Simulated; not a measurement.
Single-point calculation, with input and output: CaCo2As2 (part 1 of 2)

System: CaCo2As2 (I4/mmm, 10 atoms in the cell).
Method: DFT PBE, scalar-relativistic, plane waves, PAW, spin-polarised.

The structure derives from a Materials Project entry. Figures and captions count atoms from 1; the log counts them from 0 in places.

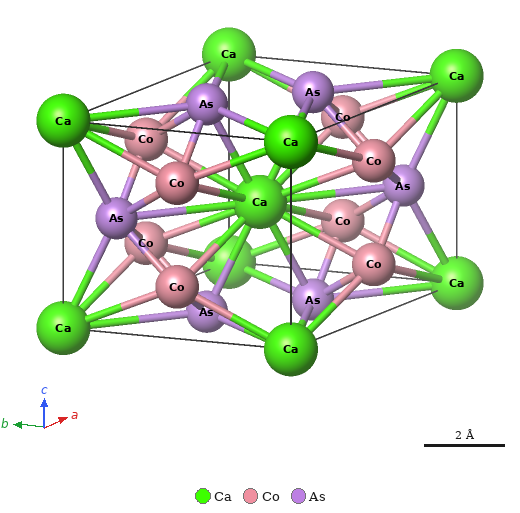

*The structure (ball-and-stick view of the cell of the calculation, seen at an oblique angle).*

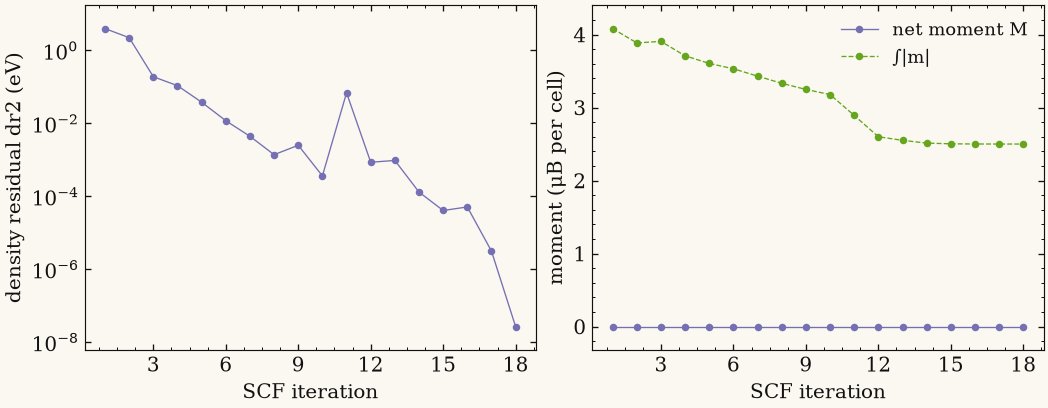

*Convergence of the self-consistent field: density residual dr2 and magnetic moment against the SCF iteration.*

The residual comes down, with one marked jump up, by a factor of about 200, at step 11. The net moment stays at 0.0 μB per cell.

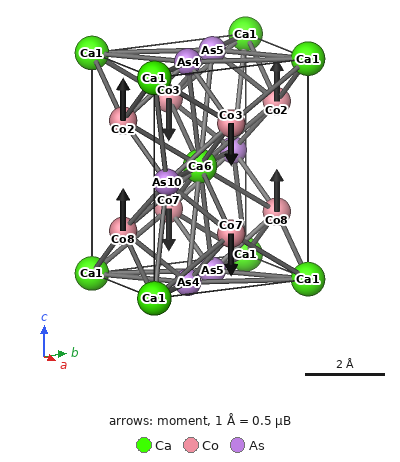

*Magnetic moments of the sites as black arrows (ball-and-stick view of the cell of the calculation, seen slightly off an axis; atoms are numbered from 1 in the order of the input); small moments hardly show. The run is collinear, so the axis drawn is arbitrary.*

Site moments: Co8 (0.55 μB); Co3 (−0.55 μB); Co2 (0.55 μB); Co7 (−0.55 μB). They are counted near the atoms and needn't add up to the moment of the cell.

These pictures come from the run below.

The input:
```yaml
crystal:
  lattice:
    - [2.0079625038, -2.0079625038, -5.1256813551]
    - [2.0079625038, -2.0079625038, 5.1256813551]
    - [-4.0159250077, -4.0159250077, 0.0]
  atoms:
    - { symbol: Ca, position: [0.0, 0.0, 0.0] }
    - { symbol: Co, position: [-0.5, 0.0, -0.25], spin: 1.5 }
    - { symbol: Co, position: [0.0, 0.5, -0.25], spin: -1.5 }
    - { symbol: As, position: [-0.3649321704, 0.3649321704, 0.0] }
    - { symbol: As, position: [-0.6350678296, 0.6350678296, 0.0] }
    - { symbol: Ca, position: [0.5, 0.5, 0.5] }
    - { symbol: Co, position: [0.0, 0.5, 0.25], spin: -1.5 }
    - { symbol: Co, position: [0.5, 1.0, 0.25], spin: 1.5 }
    - { symbol: As, position: [0.1350678296, 0.8649321704, 0.5] }
    - { symbol: As, position: [-0.1350678296, 1.1350678296, 0.5] }
basis:
  ecutwfc: 420
  ecutrho_ratio: 4
kpoints:
  mp_grid: { grid: [6, 6, 6] }
hamiltonian:
  xc: pbe
scf:
  occupations: { method: gaussian, width: 0.05 }
  lower_state_search: "off"
output:
  forces: true
  stress: true
  eigenvalues: true
  populations: true
magnetization:
  spin_polarized: true
```

Launched with:
```bash
dft run input.yaml --threads 4 --pin off --max-ram 10240MiB --backend cpu --events-out ev --progress --plain --runs-dir out
```

Output:
```
Engine: dft, x86_64-unknown-linux-gnu
Pseudopotentials: kind: paw
Pseudopotential: Ca, paw, valence charge 10, recommended cutoff 420 eV (normal), Ca.paw
Pseudopotential: Co, paw, valence charge 17, recommended cutoff 420 eV (normal), Co.paw
Pseudopotential: As, paw, valence charge 15, recommended cutoff 420 eV (normal), As.paw
Functional definition: PBE
  parameter kappa = 0.804
  parameter beta = 0.06672455060314922
  exchange = pbe_x(kappa = kappa, mu = beta*pi^2/3)
  correlation = pbe_c(beta = beta)
Crystal: 10 atoms, lattice volume = 165.330 Å³
Basis set: ecut = 420 eV, 3259 PW (Γ), exchange–correlation on 80×80×80 points (8 copies of the dense FFT grid, shifted against one another)
Bands: 93, of which v1, the nominal top of the filled ones, is band 74 counted from 1 (73 counted from 0)
Symmetry: 8 space group operations
Space group: Cccm (ITA 66), of the structure as read, at distance tolerance 5.5e-5 Å
Magnetic group: BNS 66.500 (UNI 598), of the structure as read, at distance tolerance 5.5e-5 Å
k-points: 52 of 216
Non-local potential: Ca, projectors of the file, l = 0: 3, l = 1: 2, l = 2: 2
Non-local potential: Co, projectors of the file, l = 0: 3, l = 1: 2, l = 2: 3, l = 3: 1
Non-local potential: As, projectors of the file, l = 0: 2, l = 1: 2, l = 2: 3, l = 3: 1
PAW form: soft (Blöchl's): semilocal exchange-correlation on the pseudo side does not see the compensation charge
PAW one-centre angular grid: Ca, 110 points (default); XC on 64 Gauss nodes
PAW one-centre angular grid: Co, 590 points (default); XC on 64 Gauss nodes
PAW one-centre angular grid: As, 590 points (default); XC on 64 Gauss nodes
Initial density: superposition of atomic densities (chi_scale 0.1, normalization cell, long waves kept (reshape's long-wave potential 0.01 eV rms))
Starting moments: Σ|m| = 6 μB on 4 of 10 sites
Starting magnetic order: antiferromagnet; a translation exchanges its spin sublattices: spin-degenerate at every k-point
Initial wavefunctions: pseudopotential atomic-orbital guess
Functional: x = pbe(κ = 0.804, μ = 0.2195149727645171), c = pbe(β = 0.06672455060314922)
iter 1 solved again at ethr=2.65e-3 eV; its pass at ethr=3.10e-3 eV (dr2=3.93e0 eV) is discarded
```

The PBE single point behind this (10 atoms in its input) took 14 s (wall time) on 4 threads of Intel Xeon 6975P-C (Granite Rapids), with a peak memory of 1.3 GiB. The host was shared with other jobs. The program was a development build.
